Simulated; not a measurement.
# C_B (+1) in a 54-atom cell of BP (F-43m)

How does the lattice of BP (F-43m) respond to C_B at charge +1, and which states lie at the filling edge? The model is a cell of 54 host atoms with 1 B taken out and 1 C put in.

Calculated with an electronic-structure code; plane-wave PAW DFT, r2SCAN; relaxation and single points of a defect supercell at fixed charge in a uniform background.

## (1) The structure

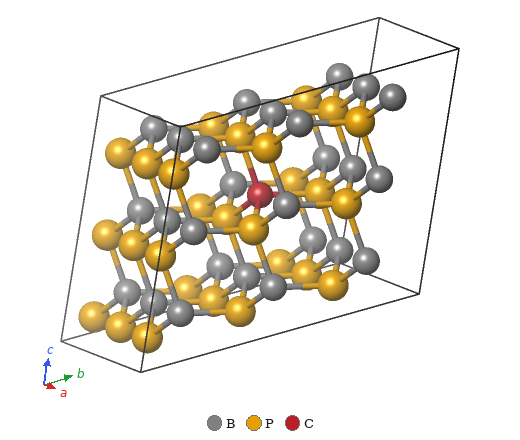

The cell as given, slightly off an axis (boron grey, phosphorus orange, carbon red).

The cell holds 54 atoms: 26 B, 27 P and 1 C. Cell: a = 9.623 Å, b = 9.623 Å, c = 9.623 Å, α = 60.0°, β = 60.0°, γ = 60.0°. It derives from BP (space group F-43m). Nearest the centre at fractional (0.667, 0.333, 0.667): C47 at 0.00 Å, P22 at 1.96 Å, P24 at 1.96 Å, P40 at 1.96 Å, P28 at 1.96 Å, B41 at 3.21 Å, B53 at 3.21 Å, B35 at 3.21 Å. The cell carries charge +1.

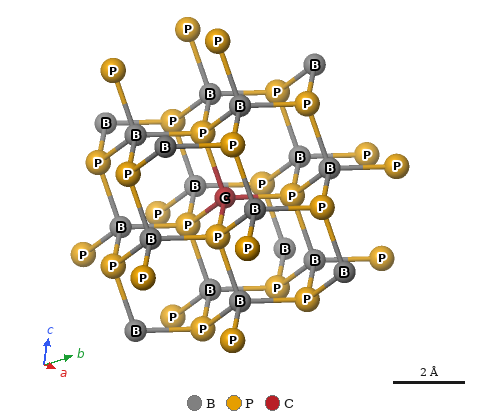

The atoms within 5 Å of the centre.

Coordinates:

```xyz
54
Lattice="0.0000 6.8046 6.8046 6.8046 0.0000 6.8046 6.8046 6.8046 0.0000" Properties=species:S:1:pos:R:3 pbc="T T T"
B     0.0000    0.0000    0.0000
P     3.4023    3.4023    3.4023
B     2.2682    2.2682    0.0000
P     5.6705    5.6705    3.4023
B     4.5364    4.5364    0.0000
P     7.9386    7.9386    3.4023
B     2.2682    0.0000    2.2682
P     5.6705    3.4023    5.6705
B     4.5364    2.2682    2.2682
P     7.9386    5.6705    5.6705
B     6.8046    4.5364    2.2682
P    10.2068    7.9386    5.6705
B     4.5364    0.0000    4.5364
P     7.9386    3.4023    7.9386
B     6.8046    2.2682    4.5364
P    10.2068    5.6705    7.9386
B     9.0727    4.5364    4.5364
P    12.4750    7.9386    7.9386
B     0.0000    2.2682    2.2682
P     3.4023    5.6705    5.6705
B     2.2682    4.5364    2.2682
P     5.6705    7.9386    5.6705
B     4.5364    6.8046    2.2682
P     7.9386   10.2068    5.6705
B     2.2682    2.2682    4.5364
P     5.6705    5.6705    7.9386
B     4.5364    4.5364    4.5364
P     7.9386    7.9386    7.9386
B     6.8046    6.8046    4.5364
P    10.2068   10.2068    7.9386
B     4.5364    2.2682    6.8046
P     7.9386    5.6705   10.2068
B     6.8046    4.5364    6.8046
P    10.2068    7.9386   10.2068
B     9.0727    6.8046    6.8046
P    12.4750   10.2068   10.2068
B     0.0000    4.5364    4.5364
P     3.4023    7.9386    7.9386
B     2.2682    6.8046    4.5364
P     5.6705   10.2068    7.9386
B     4.5364    9.0727    4.5364
P     7.9386   12.4750    7.9386
B     2.2682    4.5364    6.8046
P     5.6705    7.9386   10.2068
B     4.5364    6.8046    6.8046
P     7.9386   10.2068   10.2068
C     6.8046    9.0727    6.8046
P    10.2068   12.4750   10.2068
B     4.5364    4.5364    9.0727
P     7.9386    7.9386   12.4750
B     6.8046    6.8046    9.0727
P    10.2068   10.2068   12.4750
B     9.0727    9.0727    9.0727
P    12.4750   12.4750   12.4750
```

Screening for the image-charge correction: ε∞ = 9.31, ε0 = 9.42, computed on the host (DFPT, PBEsol, on the r2SCAN cell), and a cell off the functional's own equilibrium shifts the ionic part.

The cell's shortest repeat is 9.6 Å.

## (2) Relaxation, r2SCAN

Random displacements of about 0.05 Å break the site symmetry at the start, so that the relaxation can reach a distorted minimum if there is one. Forces are taken on a 2×2×2 shifted mesh. The cell holds 1 electron fewer than the neutral one, with a uniform background that keeps it neutral on the whole.

Input file qp1.relax/input.yaml:

```yaml
crystal:
  lattice:
    - [0.0, 2.26818541, 2.26818541]
    - [2.26818541, 0.0, 2.26818541]
    - [2.26818541, 2.26818541, 0.0]
  atoms:
    - { symbol: B, position: [0.0, 0.0, 0.0] }
    - { symbol: P, position: [0.75, 0.75, 0.75] }
  supercell: [3, 3, 3]
  defects: [{ substitution: { at: 46, symbol: C } }]
total_charge: 1
basis:
  ecutwfc: 500
  xc_grid: 2
hamiltonian:
  xc: r2scan
  pseudopotentials: { kind: paw, paw: { folder: soft_1 } }
kpoints:
  mp_grid: { grid: [2, 2, 2], shift: [0.5, 0.5, 0.5] }
scf:
  occupations: { method: fixed }
  max_iter: 60
output:
  forces: true
  charged_corrections: { epsilon: 9.31, static_epsilon: 9.42 }
relax:
  f_tol: 0.02
  max_steps: 80
  random_displacement: { amplitude: 0.05, seed: 2301 }
checkpoint:
  write: "../qp1.relax.run"
  compress: false
  write_wavefunctions: true
  write_every: 100000
```

Run with:

```console
$ dft run input.yaml --threads 4 --pin off --max-ram 7536MiB --backend cpu --events-out ev --progress --plain --runs-dir out
```

Numbers of over 12 decimals in the logs are rounded to 6 here.

The program printed:

```text
[... repeated set-up lines and file paths are left out, and long positions are rounded to six places ...]
Engine: dft, x86_64-unknown-linux-gnu
Pseudopotentials: kind: paw
Pseudopotential: B, paw, valence charge 3, recommended cutoff 500 eV (meta_gga), soft_1/B.paw
Pseudopotential: P, paw, valence charge 5, recommended cutoff 500 eV (meta_gga), soft_1/P.paw
Pseudopotential: C, paw, valence charge 4, recommended cutoff 500 eV (meta_gga), soft_1/C.paw
Functional definition: r2SCAN
  parameter k0 = 0.174
  parameter k1 = 0.065
  parameter a1 = 4.9479
  exchange = r2scan_x(k0 = k0, k1 = k1, a1 = a1)
  correlation = r2scan_c
Crystal: 54 atoms, lattice volume = 630.129 Å³
Basis set: ecut = 500 eV, 16049 PW (Γ), exchange–correlation on 144×144×144 points (8 copies of the dense FFT grid, shifted against one another)
Bands: 162, of which v1, the nominal top of the filled ones, is band 108 counted from 1 (107 counted from 0)
Symmetry: 1 space group operations
k-points: 4 of 8 (time reversal used)
Non-local potential: B, projectors of the file, l = 0: 2, l = 1: 2, l = 2: 1
Non-local potential: P, projectors of the file, l = 0: 2, l = 1: 2, l = 2: 1
Non-local potential: C, projectors of the file, l = 0: 2, l = 1: 2, l = 2: 1
PAW form: soft (Blöchl's): semilocal exchange-correlation on the pseudo side does not see the compensation charge
PAW frozen core: B, regenerated for the run's functional (the file was generated under x = pbe(κ = 0.804, μ = 0.219515), c = pbe(β = 0.066725))
PAW frozen core: P, regenerated for the run's functional (the file was generated under x = pbe(κ = 0.804, μ = 0.219515), c = pbe(β = 0.066725))
PAW frozen core: C, regenerated for the run's functional (the file was generated under x = pbe(κ = 0.804, μ = 0.219515), c = pbe(β = 0.066725))
PAW one-centre angular grid: B, 302 points (default); XC on 223 of its mesh's 2233 points in the sphere
PAW one-centre angular grid: P, 302 points (default); XC on 160 Gauss nodes
PAW one-centre angular grid: C, 302 points (default); XC on 219 of its mesh's 2255 points in the sphere
Initial density: superposition of atomic densities (chi_scale 0.1, normalization cell, long waves kept (reshape's long-wave potential 0.12 eV rms))
Initial wavefunctions: pseudopotential atomic-orbital guess
Functional: x = r2scan, c = r2scan; τ floored in thin density (d = 2e-4 eV/Å³)
SCF iter   1: F=—  HF=-24864.334673 eV  |F-HF|=—  |Δ(HF+E_count)|=         —  Δρ=8.78e-2  dr2=5.68e1  dr2_τ=5.75e0  ethr=3.10e-3  ⟨swp⟩=5.8  Hψ=2323  notcnv=0  defer=195
preconditioner: auto → Resta (q_TF=auto, 2.282 Å⁻¹)  ε∞=4.4  [insulator: Δε(μ)=2.212 eV  Ē_g=11.710 eV  n_scr=136 (ndim 8)  ℏωp=21.7 eV  f_vac=0.000  ε∞_Penn≈4.4]
SCF iter   2: F=—  HF=-24853.261105 eV  |F-HF|=—  |Δ(HF+E_count)|=    1.11e1  Δρ=4.35e-2  dr2=1.19e1  dr2_τ=2.60e-1  ethr=3.10e-3  ⟨swp⟩=3.0  Hψ=1161  notcnv=0  defer=200
SCF iter   3: F=—  HF=-24852.024358 eV  |F-HF|=—  |Δ(HF+E_count)|=    1.24e0  Δρ=9.03e-3  dr2=5.49e-1  dr2_τ=1.79e-2  ethr=3.10e-3  ⟨swp⟩=3.2  Hψ=800  notcnv=0  defer=207
SCF iter   4: F=—  HF=-24852.053033 eV  |F-HF|=—  |Δ(HF+E_count)|=   2.87e-2  Δρ=1.54e-3  dr2=1.07e-2  dr2_τ=6.84e-4  ethr=2.54e-4  ⟨swp⟩=3.2  Hψ=1093  notcnv=0  defer=207
SCF iter   5: F=—  HF=-24852.057452 eV  |F-HF|=—  |Δ(HF+E_count)|=   4.42e-3  Δρ=2.57e-4  dr2=4.83e-4  dr2_τ=3.23e-5  ethr=4.94e-6  ⟨swp⟩=3.8  Hψ=1148  notcnv=0  defer=208
SCF iter   6: F=—  HF=-24852.057322 eV  |F-HF|=—  |Δ(HF+E_count)|=   1.31e-4  Δρ=5.70e-5  dr2=2.48e-5  dr2_τ=2.13e-6  ethr=2.24e-7  ⟨swp⟩=2.0  Hψ=954  notcnv=0  defer=208
SCF iter   7: F=-24852.057320 eV  HF=-24852.057321 eV  |F-HF|=1.20e-6  |Δ(HF+E_count)|=   1.93e-7  Δρ=1.61e-5  dr2=2.03e-6  dr2_τ=2.03e-7  ethr=4.63e-9  ⟨swp⟩=5.0  Hψ=2194  notcnv=0
SCF 1 converged in 7 iterations: F = -24852.057320 eV  dr2 = 2.03e-6
  greatest PAW one-centre occupation: 0.764 electrons in one spin orbital (limit 2), on the P atom at site 19 (counted from 0), in its partial waves of l = 0
relax step   1: F+E_penalty+E_count = -24852.05732011 eV  Δ(F+E_penalty+E_count) = +0.000e0 eV  max|allowed force component| = 1.561e0 eV/Å  Δτ_max = 0.0000 Å  (7 SCF iters, dr2 threshold 1.00e-5 eV, accepted)
[... the SCF cycles and remarks between the steps are left out from here to the last step ...]
relax step   2: F+E_penalty+E_count = -24853.16310924 eV  Δ(F+E_penalty+E_count) = -1.106e0 eV  max|allowed force component| = 9.416e-1 eV/Å  Δτ_max = 0.0657 Å  (5 SCF iters, dr2 threshold 1.00e-4 eV, accepted)
relax step   3: F+E_penalty+E_count = -24853.47781607 eV  Δ(F+E_penalty+E_count) = -3.147e-1 eV  max|allowed force component| = 2.713e-2 eV/Å  Δτ_max = 0.0457 Å  (4 SCF iters, dr2 threshold 5.54e-5 eV, accepted)
relax step   4: F+E_penalty+E_count = -24853.47782417 eV  Δ(F+E_penalty+E_count) = -8.093e-6 eV  max|allowed force component| = 2.740e-2 eV/Å  Δτ_max = 0.0000 Å  (4 SCF iters, accepted)
SCF iter   1: F=—  HF=-24853.478214 eV  |F-HF|=—  |Δ(HF+E_count)|=         —  Δρ=9.87e-5  dr2=4.91e-5  dr2_τ=2.44e-5  ethr=4.75e-7  ⟨swp⟩=4.0  Hψ=1289  notcnv=0  defer=207
SCF iter   2: F=—  HF=-24853.478019 eV  |F-HF|=—  |Δ(HF+E_count)|=   1.95e-4  Δρ=5.49e-5  dr2=1.31e-5  dr2_τ=1.34e-7  ethr=2.27e-8  ⟨swp⟩=2.0  Hψ=849  notcnv=0  defer=207
SCF iter   3: F=—  HF=-24853.478018 eV  |F-HF|=—  |Δ(HF+E_count)|=   1.05e-7  Δρ=8.57e-6  dr2=3.54e-7  dr2_τ=4.84e-8  ethr=6.08e-9  ⟨swp⟩=2.0  Hψ=750  notcnv=0  defer=207
SCF iter   4: F=-24853.478019 eV  HF=-24853.478019 eV  |F-HF|=6.35e-9  |Δ(HF+E_count)|=   5.17e-8  Δρ=2.10e-6  dr2=3.10e-8  dr2_τ=2.72e-9  ethr=4.63e-11  ⟨swp⟩=5.0  Hψ=2242  notcnv=0
SCF 5 converged in 4 iterations: F = -24853.478019 eV  dr2 = 3.10e-8
relax step   5: F+E_penalty+E_count = -24853.47801852 eV  Δ(F+E_penalty+E_count) = -1.944e-4 eV  max|allowed force component| = 6.564e-3 eV/Å  Δτ_max = 0.0015 Å  (4 SCF iters, accepted)
NSCF: frozen V_eff on 4 k-points
the band table was solved once a step of the walk had ended and its energy, with any forces and stress, was formed, with the checks that follow a solve (3944 applications of the Hamiltonian). They found nothing against the state; [...]
iter 1 solved again at ethr=1.43e-11 eV; its pass at ethr=3.10e-3 eV (dr2=3.10e-8 eV) is discarded
SCF iter   1: F=—  HF=-24853.478019 eV  |F-HF|=—  |Δ(HF+E_count)|=         —  Δρ=2.10e-6  dr2=3.10e-8  dr2_τ=2.72e-9  ethr=1.43e-11  ⟨swp⟩=1.0  Hψ=1812  notcnv=0
SCF iter   2: F=-24853.478019 eV  HF=-24853.478019 eV  |F-HF|=2.94e-9  |Δ(HF+E_count)|=   1.34e-9  Δρ=1.16e-6  dr2=7.02e-9  dr2_τ=3.27e-10  ethr=1.43e-11  ⟨swp⟩=4.0  Hψ=1754  notcnv=0
SCF 6 converged in 2 iterations: F = -24853.478019 eV  dr2 = 7.02e-9
NSCF: frozen V_eff on 4 k-points
the band table was solved once a step of the walk had ended and its energy, with any forces and stress, was formed, with the checks that follow a solve (2489 applications of the Hamiltonian). They found nothing against the state; [...]
SCF converged after 2 iterations
Free energy (F): -24853.478019 eV
Harris-Foulkes:  -24853.478019 eV  (|F-HF|=2.94e-9)
Internal energy: -24853.478019 eV  (E = F + TS)
E sigma→0 (E₀):  -24853.478019 eV
Fermi energy:    8.972862 eV
--- Per-component energies (eV) ---
  E_band       = 501.613651
  E_kinetic    = 3272.906940
  E_local      = -1703.560668  (includes V_loc(G=0)·N_el)
  E_nonlocal   = 1059.187354
  E_hartree    = 482.798937
  E_xc         = -2742.402259
  E_vxc        = -2947.077838  (∫ρ·V_xc dr)
  E_paw        = -17451.992095  (= ΣΔE_a)
  E_vpaw       = -279.431127  (= ΣTr[D̂ρ^β])
  E_aug_tail   = 0.000009  (compensation charges beyond the density's cutoff)
  E_vtau       = 133.990867  (kinetic-family band-sum trace: ∫τ·v_τ [+ j·A + Jᵃ·Aᵃ] dr)
  E_ewald      = -7767.459224
  E_core_change = -2.957012  (= ΣΔE_core)
  E_smearing   = -0.000000  (= −TS)
  E_closure    = -0.000000  (closes the sum)
  E_deformation_potential = 16.225077  (in the stress; not in F)
  Σ components = -24853.478019   (vs F -24853.478019, Δ=0.00e0)
--- Forces (eV/Å), atoms counted from 1 ---
  atom   1  B      0.00032532     0.00106701     0.00081019
  atom   2  P     -0.00010452    -0.00041249    -0.00022784
  [... 19 atoms left out ...]
  atom  22  P     -0.00238941    -0.00229498    -0.00180793
  [... 1 atom left out ...]
  atom  24  P     -0.00465186    -0.00487090     0.00082050
  atom  25  B      0.00128983     0.00115571    -0.00001312
  [... 2 atoms left out ...]
  atom  28  P     -0.00389184     0.00224362    -0.00434357
  atom  29  B      0.00207660     0.00121403     0.00029707
  [... 5 atoms left out ...]
  atom  35  B      0.00133726     0.00039506    -0.00133788
  [... 4 atoms left out ...]
  atom  40  P      0.00275345    -0.00564651    -0.00501908
  atom  41  B      0.00110628     0.00251954     0.00099704
  [... 3 atoms left out ...]
  atom  45  B      0.00034933     0.00025770     0.00132639
  [... 1 atom left out ...]
  atom  47  C      0.00439626     0.00509993     0.00663150
  [... 7 atoms left out ...]
  max |Σ_I F_I| component: 3.67e-3 eV/Å
--- Charged-cell corrections in eV (Makov–Payne, q = +1.000 e, ε = 9.420) ---
  F (periodic)     = -24853.478019  (uncorrected; the corrections below are reported, never added to it)
  E_corr1          = +0.257494  (monopole, q²α_M/2εL)
  F Makov-Payne    = -24853.220524  (F + E_corr1; no measured alignment; for a localised charge, not one spread in a band: unchecked)
  no potential alignment in this run, which stands beside a crystal: run the host's input off dft write-host-input, and read the two finished runs by dft place-levels (neither reads a slab, a wire or a sheet, whose cell leaves a vacuum)
--- Band table (eV) ---
  k-point 0: bands = ["-7.4049", "-6.3724", "-5.6769", "-5.2208", [... 154 left out ...] "15.2447", "15.5459", "15.6693", "15.6694"]
  k-point 1: bands = ["-7.3007", "-6.3595", "-6.0085", "-5.6610", [... 154 left out ...] "15.4817", "15.6295", "15.6747", "15.7270"]
  [... further k-points left out ...]
--- Relaxed structure (5 steps of the walk, 5 accepted, 0 SCFs on fresh bases) ---
  F+E_penalty+E_count = -24853.47801852 eV   max|allowed force component| = 6.564e-3 eV/Å
  atoms:
    - { symbol: B, position: [-0.000275, -0.000440, 0.000546] }
    - { symbol: P, position: [0.250183, 0.249026, 0.250991] }
    [... 19 atoms left out ...]
    - { symbol: P, position: [0.583980, 0.250640, 0.584808] }
    [... 1 atom left out ...]
    - { symbol: P, position: [0.584028, 0.250685, 0.913912] }
    - { symbol: B, position: [0.332885, 0.334084, -0.001703] }
    [... 2 atoms left out ...]
    - { symbol: P, position: [0.584031, 0.579748, 0.584847] }
    - { symbol: B, position: [0.332842, 0.334095, 0.668248] }
    [... 5 atoms left out ...]
    - { symbol: B, position: [0.332894, 0.664150, 0.668234] }
    [... 4 atoms left out ...]
    - { symbol: P, position: [0.913097, 0.250686, 0.584846] }
    - { symbol: B, position: [0.667431, -0.000498, 0.668254] }
    [... 3 atoms left out ...]
    - { symbol: B, position: [0.667437, 0.334094, 0.333669] }
    [... 1 atom left out ...]
    - { symbol: C, position: [0.666253, 0.332914, 0.667090] }
    [... 7 atoms left out ...]
```

Elapsed: 1.8 min, on 4 threads of Intel Xeon Platinum 8259CL at 2.50GHz (Skylake/Cascade Lake), shared host; peak memory 3 GiB; 6.8 min of CPU time.

Relaxation path:

```
step  energy less that of the first step (eV)  largest force component (eV/Å)
   1                                   0.0000                          1.5611
   2                                  -1.1058                          0.9416
   3                                  -1.4205                          0.0271
   4                                  -1.4205                          0.0274
   5                                  -1.4207                          0.0066
```

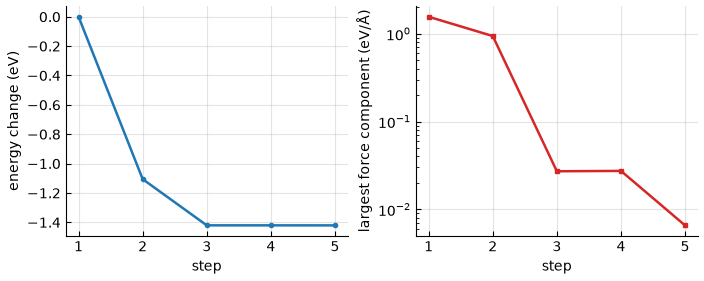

Energy and largest force along the relaxation.

The atoms that moved most (Å, from the sites as typed, ahead of the random displacement, the mean shift of all atoms taken out):

| atom | dx | dy | dz | length |
| --- | --- | --- | --- | --- |
| P28 | -0.015 | 0.015 | -0.014 | 0.025 |
| P24 | -0.015 | -0.014 | 0.015 | 0.025 |
| P40 | 0.015 | -0.014 | -0.014 | 0.025 |
| P22 | 0.014 | 0.014 | 0.014 | 0.024 |
| B45 | 0.007 | 0.007 | 0.016 | 0.018 |
| B41 | 0.007 | 0.016 | 0.007 | 0.018 |
| B29 | 0.016 | 0.007 | 0.007 | 0.018 |
| B43 | -0.007 | -0.007 | 0.016 | 0.018 |

The largest force component ends at 0.0066 eV/Å, within the tolerance of 0.02 eV/Å. The energy fell by 1.42 eV, counted from the randomly displaced start.

Neighbours of C47 at the end:

```
atom  distance (Å)
 P24         1.939
 P22         1.939
 P28         1.939
 P40         1.940
 B45         3.197
 B41         3.197
 B29         3.197
 B25         3.198
  B5         3.198
 B37         3.198
 B35         3.198
 B51         3.198
  B9         3.198
 B43         3.199
 B11         3.199
 B53         3.199
```

(Continued in part 2 of 2.)

[Logs are printed without paths, hosts, clocks, repeated set-up lines and the standing remarks that a program may print on its own settings, such as how far it seeks lower states.]

[Hosts, paths, dates, database ids (printed as entryN), source tags and the programs' standing remarks are cut or masked in the printed files.]

[A defect's name tells the site on which it was built; relaxed atoms can leave that site.]

[For some hosts the program warned that the k-mesh of the response run may be too coarse for force constants and the static dielectric constant; such warnings are not shown here.]
